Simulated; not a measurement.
**Run report: RbFe3H6Se2O14, field-gradient calculation (part 1 of 3)**

The run: field-gradient calculation of RbFe3H6Se2O14 (R-3m, 26 atoms in the cell). Method and program: DFT, PBE+U, plane-wave PAW, default files, scalar-relativistic, Ueff = 4 eV on Fe d, spin-polarised.

It belongs to a series of runs on one base structure; here: Hubbard U on the d shell, antiparallel start moments at the relaxed positions. Figures and captions count atoms from 1; the log counts them from 0 in places.

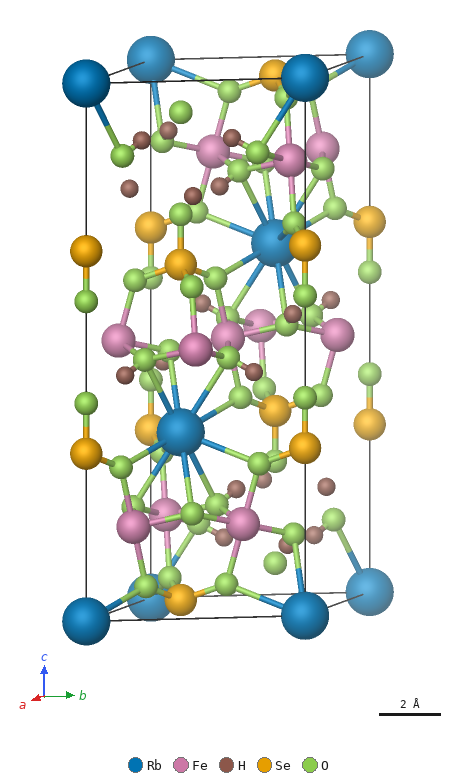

*The structure as given in the input (ball-and-stick view of the cell 3 times as large as that of the calculation, set on its symmetry axes, seen slightly off an axis). An atom can appear more than once, as a periodic image.*

**Key numbers**

- outcome: converged
- space group (tolerance 0.01 Å): R-3m (166)
- electrons treated: 179
- free energy: −35674.0826 eV
- Fermi energy: 6.270 eV
- net moment of the cell: 5.00 μB
- integrated absolute moment: 14.04 μB
- pressure: 3.67 GPa
- field gradient V_zz (10²¹ V/m²): Rb 0.0844, Fe 7.09, Fe 7.09, Fe 7.40, H 3.45, H 3.45, H 3.45, H 3.45 (the first 8 of 26 sites)
- largest force (length of the vector): 0.417 eV/Å
- hardware: 2 threads of Intel Xeon @ 2.50GHz (Skylake/Cascade Lake), 189 GiB of memory available, shared host
- wall time: 12 min (CPU time 24 min)
- peak memory: 3.8 GiB

**Notes**

Warnings of the run: the field gradients leave out spin–orbit coupling.

**Input**
```yaml
crystal:
  lattice:
    - [3.7011, 2.1368310813, 5.9386666667]
    - [-3.7011, 2.1368310813, 5.9386666667]
    - [0.0, -4.2736621626, 5.9386666667]
  atoms:
    - { symbol: Rb, position: [0.0, 0.0, 0.0] }
    - { symbol: Fe, position: [0.5, 0.0, 0.0], spin: 5.0 }
    - { symbol: Fe, position: [0.0, 0.5, 0.0], spin: 5.0 }
    - { symbol: Fe, position: [0.0, 0.0, 0.5], spin: -5.0 }
    - { symbol: H, position: [0.3125338159, 0.3125338159, 0.7241962317] }
    - { symbol: H, position: [0.7241962317, 0.3125338159, 0.3125338159] }
    - { symbol: H, position: [0.3125338159, 0.7241962317, 0.3125338159] }
    - { symbol: H, position: [0.2758037683, 0.6874661841, 0.6874661841] }
    - { symbol: H, position: [0.6874661841, 0.6874661841, 0.2758037683] }
    - { symbol: H, position: [0.6874661841, 0.2758037683, 0.6874661841] }
    - { symbol: Se, position: [0.3118177068, 0.3118177068, 0.3118177068] }
    - { symbol: Se, position: [0.6881822932, 0.6881822932, 0.6881822932] }
    - { symbol: O, position: [0.405116255, 0.405116255, 0.405116255] }
    - { symbol: O, position: [0.594883745, 0.594883745, 0.594883745] }
    - { symbol: O, position: [0.5249570406, 0.1571608638, 0.1571608638] }
    - { symbol: O, position: [0.1571608638, 0.5249570406, 0.1571608638] }
    - { symbol: O, position: [0.1571608638, 0.1571608638, 0.5249570406] }
    - { symbol: O, position: [0.8428391362, 0.8428391362, 0.4750429594] }
    - { symbol: O, position: [0.8428391362, 0.4750429594, 0.8428391362] }
    - { symbol: O, position: [0.4750429594, 0.8428391362, 0.8428391362] }
    - { symbol: O, position: [0.2689159571, 0.2689159571, 0.8867884943] }
    - { symbol: O, position: [0.8867884943, 0.2689159571, 0.2689159571] }
    - { symbol: O, position: [0.2689159571, 0.8867884943, 0.2689159571] }
    - { symbol: O, position: [0.1132115057, 0.7310840429, 0.7310840429] }
    - { symbol: O, position: [0.7310840429, 0.7310840429, 0.1132115057] }
    - { symbol: O, position: [0.7310840429, 0.1132115057, 0.7310840429] }
magnetization:
  spin_polarized: true
kpoints:
  mp_grid: { grid: [6, 6, 6] }
scf:
  occupations: { method: fermi_dirac, width: 0.05 }
hamiltonian:
  xc: pbe
  pseudopotentials: { kind: paw }
  hubbard: [{ species: Fe, l: d, u_eff: 4.0 }]
output:
  forces: true
  stress: true
  populations: true
  efg:
    quadrupole_moments_barn: { Rb: 0.1335, Fe: 0.16, H: 0.00285783, O: -0.02558 }
    contact_densities: true
  write_density: true
  write_potential: true
  elf: true
  volumetric_format: npy
```

Run as:
```bash
dft run input.yaml --threads 2 --pin off --max-ram 5120MiB --backend cpu --events-out ev --progress --plain --runs-dir out
```

**The program's output**
```
Warning: where an SCF of this run starts from atoms to list the orders of its open shells, Fe (sites 1, 2, from 0) starts with 4.00 μB on its 3d shell, in the place of the 5.00 μB that the deck gives it: its open shells can hold no more by Hund's first rule. To start from spheres of the given moment, type scf.initial_density.shell_occupations: []
Warning: where an SCF of this run starts from atoms to list the orders of its open shells, Fe (site 3, from 0) starts with -4.00 μB on its 3d shell, in the place of the -5.00 μB that the deck gives it: its open shells can hold no more by Hund's first rule. To start from spheres of the given moment, type scf.initial_density.shell_occupations: []
Rb: projections on atomic orbitals take those of the free atom [Ar 3d10] 4s2 4p6 5s1, of charge +0.00 (hamiltonian.pseudopotentials.projection_atoms); the dataset's partial waves leave at most 2.5e-6 of an orbital's norm unspanned inside its sphere
Fe: projections on atomic orbitals take those of the free atom [Ne] 3s2 3p6 3d6 4s2, of charge +0.00 (hamiltonian.pseudopotentials.projection_atoms); the dataset's partial waves leave at most 1.1e-6 of an orbital's norm unspanned inside its sphere
H: projections on atomic orbitals take those of the free atom 1s1, of charge +0.00 (hamiltonian.pseudopotentials.projection_atoms); the dataset's partial waves leave at most 1.2e-11 of an orbital's norm unspanned inside its sphere
Se: projections on atomic orbitals take those of the free atom [Ar] 3d10 4s2 4p4, of charge +0.00 (hamiltonian.pseudopotentials.projection_atoms); the dataset's partial waves leave at most 2.3e-6 of an orbital's norm unspanned inside its sphere
O: projections on atomic orbitals take those of the free atom [He] 2s2 2p4, of charge +0.00 (hamiltonian.pseudopotentials.projection_atoms); the dataset's partial waves leave at most 1.9e-8 of an orbital's norm unspanned inside its sphere
Rb: output.efg is read without spin–orbit coupling, which moves field gradients at and beside such atoms by some per cent and up to a factor of two; PAW files take it under magnetization.noncollinear and magnetization.spin_orbit
Engine: dft, x86_64-unknown-linux-gnu
Pseudopotentials: kind: paw
Pseudopotential: Rb, paw, valence charge 9, recommended cutoff 420 eV (normal), Rb.paw
Pseudopotential: Fe, paw, valence charge 16, recommended cutoff 420 eV (normal), Fe.paw
Pseudopotential: H, paw, valence charge 1, recommended cutoff 420 eV (normal), H.paw
Pseudopotential: Se, paw, valence charge 16, recommended cutoff 420 eV (normal), Se.paw
Pseudopotential: O, paw, valence charge 6, recommended cutoff 420 eV (normal), O.paw
Functional definition: PBE
  parameter kappa = 0.804
  parameter beta = 0.06672455060314922
  exchange = pbe_x(kappa = kappa, mu = beta*pi^2/3)
  correlation = pbe_c(beta = beta)
Crystal: 26 atoms, lattice volume = 281.800 Å³
Basis set: ecut = 420 eV, 5539 PW (Γ), exchange–correlation on 100×100×100 points (8 copies of the dense FFT grid, shifted against one another)
Bands: 123, of which v1, the nominal top of the filled ones, is band 90 counted from 1 (89 counted from 0)
Symmetry: 4 space group operations
Space group: C2/m (ITA 12), of the structure as read, at distance tolerance 6.6e-5 Å
Magnetic group: BNS 12.58 (UNI 65), of the structure as read, at distance tolerance 6.6e-5 Å
k-points: 68 of 216
Non-local potential: Rb, projectors of the file, l = 0: 3, l = 1: 2, l = 2: 2
Non-local potential: Fe, projectors of the file, l = 0: 3, l = 1: 2, l = 2: 3, l = 3: 1
Non-local potential: H, projectors of the file, l = 0: 2, l = 1: 1
Non-local potential: Se, projectors of the file, l = 0: 2, l = 1: 2, l = 2: 3, l = 3: 1
Non-local potential: O, projectors of the file, l = 0: 2, l = 1: 2, l = 2: 1
PAW form: soft (Blöchl's): semilocal exchange-correlation on the pseudo side does not see the compensation charge
PAW one-centre angular grid: Rb, 110 points (default); XC on 64 Gauss nodes
PAW one-centre angular grid: Fe, 590 points (default); XC on 64 Gauss nodes
PAW one-centre angular grid: H, 110 points (default); XC on 64 Gauss nodes
PAW one-centre angular grid: Se, 590 points (default); XC on 64 Gauss nodes
PAW one-centre angular grid: O, 110 points (default); XC on 64 Gauss nodes
Initial density: superposition of atomic densities (chi_scale 0.1, normalization cell, long waves kept (reshape's long-wave potential 0.11 eV rms))
Starting moments: Σ|m| = 15 μB on 3 of 26 sites
Initial wavefunctions: pseudopotential atomic-orbital guess
Functional: x = pbe(κ = 0.804, μ = 0.2195149727645171), c = pbe(β = 0.06672455060314922)
SCF iter   1: F=—  HF=-35721.036041 eV  |F-HF|=—  |Δ(HF+E_count)|=         —  Δρ=3.06e-1 (↑2.30e-1 ↓3.06e-1)  dr2=8.28e2  dr2_m=7.06e1  M=1.487 μB ∫|m|=3.938 μB  β_m=0.30  ethr=3.10e-3  ⟨swp⟩=6.0  Hψ=66128  notcnv=0  defer=359
preconditioner: auto → Kerker (q_TF=auto, 2.530 Å⁻¹)  [metal: Δε(μ)=0.002 eV  Ē_g=15.593 eV  σ=0.050 eV  W_gap=0.01  n_scr=64 (ndim 8)  ℏωp=25.5 eV  f_vac=0.035  D(μ)=13.25/eV (n_scr^D=112)]
spin=Collinear: Kerker preconditioning applied to the charge; magnetization (m = ρ↑ − ρ↓) channel mixes plain (no charge-response kernel on spin).
SCF iter   2: F=—  HF=-35695.284675 eV  |F-HF|=—  |Δ(HF+E_count)|=    2.58e1  Δρ=1.11e-1 (↑9.73e-2 ↓1.11e-1)  dr2=8.33e1  dr2_m=3.96e0  M=5.000 μB ∫|m|=14.320 μB  β_m=1.00  ethr=3.10e-3  ⟨swp⟩=4.0  Hψ=41678  notcnv=0  defer=2868
preconditioner: auto → Resta (q_TF=auto, 2.530 Å⁻¹)  ε∞=3.7  [insulator: Δε(μ)=1.530 eV  Ē_g=15.470 eV  σ=0.050 eV  W_gap=1.00  n_scr=64 (ndim 8)  ℏωp=25.5 eV  f_vac=0.008  D(μ)=0.00/eV (n_scr^D=0)  ε∞_Penn≈3.7]
spin=Collinear: Resta preconditioning applied to the charge; magnetization (m = ρ↑ − ρ↓) channel mixes plain (no charge-response kernel on spin).
SCF iter   3: F=—  HF=-35677.544951 eV  |F-HF|=—  |Δ(HF+E_count)|=    1.77e1  Δρ=5.42e-2 (↑5.21e-2 ↓5.42e-2)  dr2=2.66e1  dr2_m=7.73e-2  M=5.000 μB ∫|m|=14.308 μB  β_m=1.00  ethr=3.10e-3  ⟨swp⟩=4.0  Hψ=35016  notcnv=0  defer=3264
SCF iter   4: F=—  HF=-35673.097354 eV  |F-HF|=—  |Δ(HF+E_count)|=    4.45e0  Δρ=2.12e-2 (↑1.90e-2 ↓2.12e-2)  dr2=2.47e0  dr2_m=1.54e-1  M=5.000 μB ∫|m|=13.715 μB  β_m=0.30  ethr=3.10e-3  ⟨swp⟩=4.0  Hψ=34527  notcnv=0  defer=3264
SCF iter   5: F=—  HF=-35673.976796 eV  |F-HF|=—  |Δ(HF+E_count)|=   8.79e-1  Δρ=1.86e-2 (↑1.74e-2 ↓1.86e-2)  dr2=3.17e0  dr2_m=4.70e-2  M=5.000 μB ∫|m|=14.232 μB  β_m=1.00  ethr=1.38e-3  ⟨swp⟩=3.0  Hψ=33451  notcnv=0  defer=3264
SCF iter   6: F=—  HF=-35673.838369 eV  |F-HF|=—  |Δ(HF+E_count)|=   1.38e-1  Δρ=1.03e-2 (↑1.03e-2 ↓9.87e-3)  dr2=1.14e0  dr2_m=3.10e-3  M=5.000 μB ∫|m|=14.167 μB  β_m=0.30  ethr=1.38e-3  ⟨swp⟩=2.0  Hψ=21064  notcnv=0  defer=3264
SCF iter   7: F=—  HF=-35673.848865 eV  |F-HF|=—  |Δ(HF+E_count)|=   1.05e-2  Δρ=3.84e-3 (↑3.84e-3 ↓3.82e-3)  dr2=6.11e-2  dr2_m=2.23e-2  M=5.000 μB ∫|m|=14.007 μB  β_m=0.30  ethr=6.40e-4  ⟨swp⟩=2.1  Hψ=23050  notcnv=0  defer=3264
SCF iter   8: F=—  HF=-35673.956947 eV  |F-HF|=—  |Δ(HF+E_count)|=   1.08e-1  Δρ=2.42e-3 (↑2.30e-3 ↓2.42e-3)  dr2=1.22e-2  dr2_m=1.12e-2  M=5.000 μB ∫|m|=14.021 μB  β_m=0.30  ethr=3.41e-5  ⟨swp⟩=2.1  Hψ=29866  notcnv=0  defer=3264
SCF iter   9: F=—  HF=-35674.020109 eV  |F-HF|=—  |Δ(HF+E_count)|=   6.32e-2  Δρ=2.13e-3 (↑1.83e-3 ↓2.13e-3)  dr2=6.67e-3  dr2_m=8.55e-3  M=5.000 μB ∫|m|=14.008 μB  β_m=0.30  ethr=6.79e-6  ⟨swp⟩=2.0  Hψ=26919  notcnv=0  defer=3264
SCF iter  10: F=—  HF=-35674.050486 eV  |F-HF|=—  |Δ(HF+E_count)|=   3.04e-2  Δρ=1.61e-3 (↑1.37e-3 ↓1.61e-3)  dr2=5.41e-3  dr2_m=4.42e-3  M=5.000 μB ∫|m|=14.012 μB  β_m=0.30  ethr=3.72e-6  ⟨swp⟩=2.0  Hψ=20689  notcnv=0  defer=3264
SCF iter  11: F=—  HF=-35674.065504 eV  |F-HF|=—  |Δ(HF+E_count)|=   1.50e-2  Δρ=8.39e-4 (↑8.39e-4 ↓7.57e-4)  dr2=5.96e-4  dr2_m=1.45e-3  M=5.000 μB ∫|m|=14.029 μB  β_m=1.00  ethr=3.02e-6  ⟨swp⟩=2.0  Hψ=26703  notcnv=0  defer=3264
SCF iter  12: F=—  HF=-35674.074631 eV  |F-HF|=—  |Δ(HF+E_count)|=   9.13e-3  Δρ=2.64e-4 (↑2.20e-4 ↓2.64e-4)  dr2=2.04e-4  dr2_m=9.81e-5  M=5.000 μB ∫|m|=14.027 μB  β_m=0.30  ethr=3.33e-7  ⟨swp⟩=2.0  Hψ=27012  notcnv=0  defer=3264
SCF iter  13: F=—  HF=-35674.078365 eV  |F-HF|=—  |Δ(HF+E_count)|=   3.73e-3  Δρ=1.84e-4 (↑1.75e-4 ↓1.84e-4)  dr2=1.12e-4  dr2_m=4.58e-5  M=5.000 μB ∫|m|=14.033 μB  β_m=1.00  ethr=1.14e-7  ⟨swp⟩=2.0  Hψ=25679  notcnv=0  defer=3264
SCF iter  14: F=—  HF=-35674.080260 eV  |F-HF|=—  |Δ(HF+E_count)|=   1.89e-3  Δρ=8.10e-5 (↑6.47e-5 ↓8.10e-5)  dr2=1.20e-5  dr2_m=7.35e-6  M=5.000 μB ∫|m|=14.033 μB  β_m=0.30  ethr=6.27e-8  ⟨swp⟩=2.0  Hψ=25937  notcnv=0  defer=3264
Mixer restart at iter 14: flushing history
spin-set hold released at iteration 14 (settled: charge residual and site-moment steps within their bounds): the magnetisation degrees of freedom join the quasi-Newton model from the next iteration; the mixer history was flushed
SCF iter  15: F=—  HF=-35674.081326 eV  |F-HF|=—  |Δ(HF+E_count)|=   1.07e-3  Δρ=7.57e-5 (↑6.56e-5 ↓7.57e-5)  dr2=8.72e-6  dr2_m=6.66e-6  M=5.000 μB ∫|m|=14.034 μB  β_m=0.65  ethr=6.69e-9  ⟨swp⟩=2.0  Hψ=25722  notcnv=0  defer=3264
SCF iter  16: F=—  HF=-35674.082562 eV  |F-HF|=—  |Δ(HF+E_count)|=   1.24e-3  Δρ=9.21e-5 (↑7.28e-5 ↓9.21e-5)  dr2=3.64e-5  dr2_m=4.24e-6  M=5.000 μB ∫|m|=14.035 μB  β_m=0.62  ethr=4.87e-9  ⟨swp⟩=3.0  Hψ=36480  notcnv=0  defer=3264
SCF iter  17: F=—  HF=-35674.082561 eV  |F-HF|=—  |Δ(HF+E_count)|=   8.57e-7  Δρ=3.98e-5 (↑3.16e-5 ↓3.98e-5)  dr2=5.32e-6  dr2_m=1.22e-6  M=5.000 μB ∫|m|=14.036 μB  β_m=0.73  ethr=4.87e-9  ⟨swp⟩=2.9  Hψ=26131  notcnv=0  defer=3264
SCF iter  18: F=—  HF=-35674.082564 eV  |F-HF|=—  |Δ(HF+E_count)|=   3.32e-6  Δρ=1.56e-5 (↑1.52e-5 ↓1.56e-5)  dr2=9.42e-7  dr2_m=2.15e-7  M=5.000 μB ∫|m|=14.036 μB  β_m=0.73  ethr=2.97e-9  ⟨swp⟩=2.0  Hψ=25636  notcnv=0  defer=3264
SCF iter  19: F=—  HF=-35674.082564 eV  |F-HF|=—  |Δ(HF+E_count)|=   3.65e-7  Δρ=6.89e-6 (↑3.76e-6 ↓6.89e-6)  dr2=1.73e-7  dr2_m=2.56e-8  M=5.000 μB ∫|m|=14.036 μB  β_m=0.70  ethr=5.26e-10  ⟨swp⟩=2.0  Hψ=25500  notcnv=0  defer=3264
SCF iter  20: F=-35674.082564 eV  HF=-35674.082564 eV  |F-HF|=2.55e-8  |Δ(HF+E_count)|=   1.22e-8  Δρ=2.64e-6 (↑2.64e-6 ↓1.15e-6)  dr2=3.12e-8  dr2_m=2.42e-9  M=5.000 μB ∫|m|=14.036 μB  ethr=5.59e-11  ⟨swp⟩=18.7  Hψ=142470  notcnv=0
SCF 1 converged in 20 iterations: F = -35674.082564 eV  dr2 = 3.12e-8
  greatest PAW one-centre occupation: 1.002 electrons in one spin orbital (limit 2), on the Fe atom at site 3 (counted from 0), in its partial waves of l = 1
```

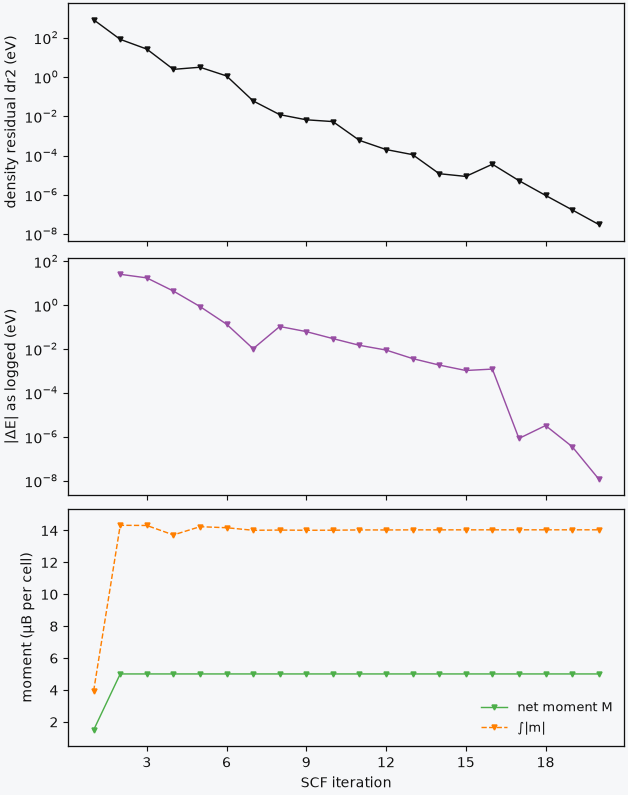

*Convergence of the self-consistent field: density residual dr2, size of the energy change and magnetic moment against the SCF iteration.*

The residual comes down, with one marked jump up, by a factor of about 4, at step 16. The net moment goes from 1.5 to 5.0 μB per cell.
